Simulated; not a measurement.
# The vacancy V_P in BP (F-43m) at charge +3, part 2 of 2

One charge state (+3) of a vacancy in BP (F-43m), run in a cell of 54 host atoms with 1 P taken out.

Plane-wave PAW DFT, r2SCAN; relaxation and single points of a defect supercell at fixed charge in a uniform background.

So far: The structure; Relaxing the atoms, r2SCAN.

### 3. Single point

Level of this step: plane-wave PAW DFT, r2SCAN; single point of a charged defect supercell on the structure relaxed with r2SCAN.

This run also reports how far each state near the gap is spread.

Contents of qp3.point/input.yaml:

```yaml
crystal:
  checkpoint: "../qp3.relax.run"
  host: checkpoint
total_charge: 3
basis:
  ecutwfc: 500
  xc_grid: 2
hamiltonian:
  xc: r2scan
kpoints:
  mp_grid: { grid: [2, 2, 2], shift: [0.5, 0.5, 0.5] }
scf:
  occupations: { method: fixed }
  max_iter: 60
output:
  forces: true
  eigenvalues: true
  charged_corrections:
    epsilon: 9.31
    static_epsilon: 9.42
    defect_position: [0.25, 0.583333, 0.583333]
  eigenstates: { localisation: true }
  populations: true
checkpoint:
  read: "../qp3.relax.run"
  write: "../qp3.point.run"
  compress: false
  write_wavefunctions: false
  write_every: 100000
```

On the command line:

```bash
$ dft run input.yaml --threads 4 --pin off --max-ram 7536MiB --backend cpu --events-out ev --progress --plain --runs-dir out
```

Numbers of over 12 decimals in the logs are rounded to 6 here.

Output:

```text
[...]
crystal.checkpoint: the structure is that of <dir>, a `relax` run, at its step 10: its result, under r2scan at a charge of 3 e; 53 atoms read, 0 with a starting moment; crystal.structure_sha256 for this input is
[...]
Crystal: 53 atoms, lattice volume = 630.197 Å³
Basis set: ecut = 500 eV, 16049 PW (Γ), exchange–correlation on 144×144×144 points (8 copies of the dense FFT grid, shifted against one another)
Bands: 157, of which v1, the nominal top of the filled ones, is band 104 counted from 1 (103 counted from 0)
Symmetry: 1 space group operations
[...]
k-points: 4 of 8 (time reversal used)
[...]
SCF iter   1: F=—  HF=-24012.370519 eV  |F-HF|=—  |Δ(HF+E_count)|=         —  Δρ=8.17e-7  dr2=3.24e-9  dr2_τ=4.08e-11  ethr=4.94e-12  ⟨swp⟩=3.0  Hψ=1463  notcnv=0
[...]
SCF iter   2: F=-24012.370519 eV  HF=-24012.370519 eV  |F-HF|=8.48e-10  |Δ(HF+E_count)|=   1.35e-9  Δρ=5.19e-7  dr2=1.33e-9  dr2_τ=1.13e-11  ethr=1.56e-12  ⟨swp⟩=2.0  Hψ=1060  notcnv=0
SCF 1 converged in 2 iterations: F = -24012.370519 eV  dr2 = 1.33e-9
[...]
SCF converged after 2 iterations
Free energy (F): -24012.370519 eV
[...]
Internal energy: -24012.370519 eV  (E = F + TS)
E sigma→0 (E₀):  -24012.370519 eV
Fermi energy:    8.380297 eV
[...]
--- Forces (eV/Å), atoms counted from 1 ---
  atom   1  B      0.00868985    -0.01672965     0.00162223
  atom   2  P     -0.00810710     0.01946615     0.00353130
  [... 8 atoms left out ...]
  atom  11  P     -0.00944989     0.00750123     0.00563358
  [... 3 atoms left out ...]
  atom  15  P     -0.00100363     0.01369015     0.00071673
  atom  16  B      0.00443271    -0.00620497    -0.00071918
  [... 8 atoms left out ...]
  atom  25  P     -0.00735719    -0.00149065     0.00100574
  [... 1 atom left out ...]
  atom  27  P     -0.01847305     0.01129355     0.00248462
  atom  28  B      0.00368123     0.00568526    -0.00188857
  [... 3 atoms left out ...]
  atom  32  B     -0.00304522    -0.00628694     0.00187245
  [... 1 atom left out ...]
  atom  34  B      0.01492975    -0.00816115     0.00345742
  [... 12 atoms left out ...]
  atom  47  P     -0.00601333     0.00452651    -0.00302202
  [... 3 atoms left out ...]
  atom  51  P      0.00506852     0.00269218     0.00185587
  [... 2 atoms left out ...]
  max |Σ_I F_I| component: 1.99e-3 eV/Å
--- Charged-cell corrections in eV (Makov–Payne, q = +3.000 e, ε = 9.310 of the electrons, 9.420 with the ions) ---
[...]
E_corr1          = +2.344744  (monopole, q²α_M/2εL)
  F Makov-Payne    = n/a  (the rows are of the electrons' constant alone; dft place-levels tells what screens the charge)
[...]
--- Band table (eV) ---
[...]
[... further k-points left out ...]
--- Löwdin populations: 53 sites ---
  site symbol       q [e]
     0      B      3.6492
     1      P      4.2027
  [... 8 atoms left out ...]
    10      P      4.1953
  [... 3 atoms left out ...]
    14      P      4.1945
    15      B      3.3534
  [... 8 atoms left out ...]
    24      P      4.1951
  [... 1 atom left out ...]
    26      P      4.1964
    27      B      3.3488
  [... 3 atoms left out ...]
    31      B      3.3525
  [... 1 atom left out ...]
    33      B      3.3425
  [... 12 atoms left out ...]
    46      P      4.1953
  [... 3 atoms left out ...]
    50      P      4.1961
  [... 2 atoms left out ...]
  spilling = 0.008571 (of n_electrons = 208.000000)
```

Run time: 18 s. Hardware: 4 threads of Arm Neoverse V2, shared host; peak memory 2.5 GiB; 72 s of CPU time.

States next to the filling edge at the first k-point, on the run's own zero (eigenstates.tsv). The participation number counts the atoms that a state is spread over, of 53; bands count from 0.

| spin | band | energy (eV) | occupation | participation | largest share on | share |
| --- | --- | --- | --- | --- | --- | --- |
| both | 98 | 7.392 | 2.00 | 44.2 | B18 | 0.03 |
| both | 99 | 7.585 | 2.00 | 47.5 | B26 | 0.03 |
| both | 100 | 7.636 | 2.00 | 47.6 | B14 | 0.04 |
| both | 101 | 7.683 | 2.00 | 44.3 | B9 | 0.04 |
| both | 102 | 8.009 | 2.00 | 11.3 | B16 | 0.15 |
| both | 103 | 8.380 | 2.00 | 44.8 | B9 | 0.04 |
| both | 104 | 8.460 | 0.00 | 44.1 | B9 | 0.04 |
| both | 105 | 10.090 | 0.00 | 7.4 | B34 | 0.34 |
| both | 106 | 10.490 | 0.00 | 11.4 | B16 | 0.22 |
| both | 107 | 10.495 | 0.00 | 11.6 | B28 | 0.26 |
| both | 108 | 10.944 | 0.00 | 46.0 | B28 | 0.06 |

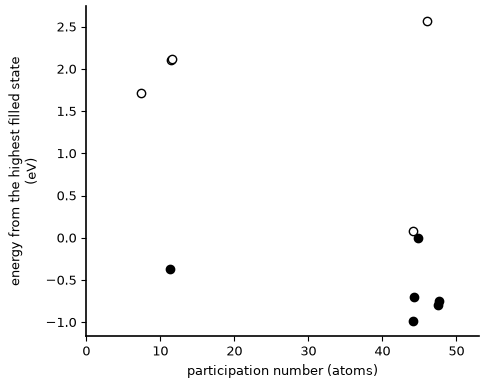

States next to the filling edge at the first k-point: energy against spread. Filled marks are occupied, open marks empty.

Under r2SCAN at the first k-point of a 2×2×2 shifted mesh, the highest filled state is spread over 45 of 53 atoms, and the lowest empty one, 0.08 eV above it, is spread over 44 of 53 atoms.

Löwdin populations of the atoms near the centre, and their excess over far atoms of the same element, which can also hold differences between inequivalent host sites (the log counts sites from 0):

| atom | distance from the centre (Å) | electrons | excess |
| --- | --- | --- | --- |
| B16 | 2.31 | 3.353 | -0.273 |
| B32 | 2.31 | 3.352 | -0.274 |
| B34 | 2.31 | 3.342 | -0.284 |
| B28 | 2.32 | 3.349 | -0.277 |
| P15 | 3.21 | 4.195 | -0.003 |
| P51 | 3.21 | 4.196 | -0.002 |
| P11 | 3.21 | 4.195 | -0.002 |
| P27 | 3.21 | 4.196 | -0.001 |

From the caveats of place-levels on the r2SCAN run of this state at a 2×2×2 shifted mesh, each cut to its opening words:

- charge +3: it parts from the run at its places by a charge that spreads by about 1.5 Å along one vector (1.4 Å or more is wide), by its potential at epsilon 9.31, taken [...]
- charge +3: a band-filling correction moves a carrier to the host's band edge, which changes its energy by -1.879 eV
- charge +3: its alignment with the host at atomic sites is doubtful: the mean over the far sites moves by -0.2751 eV from their farther parts to their nearer, more than [...]

### 4. What came out

```json
{
  "charge": "+3",
  "total moment": "none, the run has no spin polarisation",
  "energy gained in the first finished relaxation of this state as set up": "2.29 eV, from the randomly displaced start",
  "largest displacement from the ideal sites": "0.35 Å",
  "atoms nearest to the centre": "B 2.31, B 2.31, B 2.31, B 2.32, P 3.21, P 3.21, P 3.21, P 3.21, P 3.21, P 3.21, P 3.21, P 3.22, P 3.22, P 3.22 Å",
  "highest filled state at the first k-point": "spread over 45 of 53 atoms",
  "lowest empty state at the first k-point": "0.08 eV above it, spread over 44 of 53 atoms"
}
```

What this shows: At charge +3 the cell relaxes by 2.29 eV from its start (a figure that depends in part on that start) in its first finished relaxation; after the last one (r2SCAN) atoms stand up to 0.35 Å from the ideal sites; at the first k-point the highest filled state is spread over 45 of 53 atoms and the lowest empty one lies 0.08 eV above it. place-levels (r2SCAN) holds charge +3 at 0 μB (lowest) and 2 μB (0.08 eV over the lowest), and puts (+3/+2) at -0.03 eV (with band filling) (no change of the lowest state) above the valence top, with a gap of 1.41 eV. The energy fell by 2.286 eV from the randomly displaced start; against the sites as typed, B34 ends farthest off, by 0.35 Å, once the mean shift is taken out. Against a neutral run at the same places, place-levels reads the difference in charge as wide (1.48 Å where it is widest against the cell, wide from 1.36 Å); the carrier so read can be that of either run. Under r2SCAN at a 2×2×2 shifted mesh, the place-levels run that reads this state adds a band-filling term of -1.88 eV, which it does where it finds carriers beyond a band edge of the host. Keep in mind: r2SCAN makes the gap too small and tends to spread out bound carriers.

[Logs are printed without paths, hosts, clocks, repeated set-up lines and the standing remarks that a program may print on its own settings, such as how far it seeks lower states.]

[Hosts, paths, dates, database ids (printed as entryN), source tags and the programs' standing remarks are cut or masked in the printed files.]

[A defect's name tells the site on which it was built; relaxed atoms can leave that site.]

[For some hosts the program warned that the k-mesh of the response run may be too coarse for force constants and the static dielectric constant; such warnings are not shown here.]
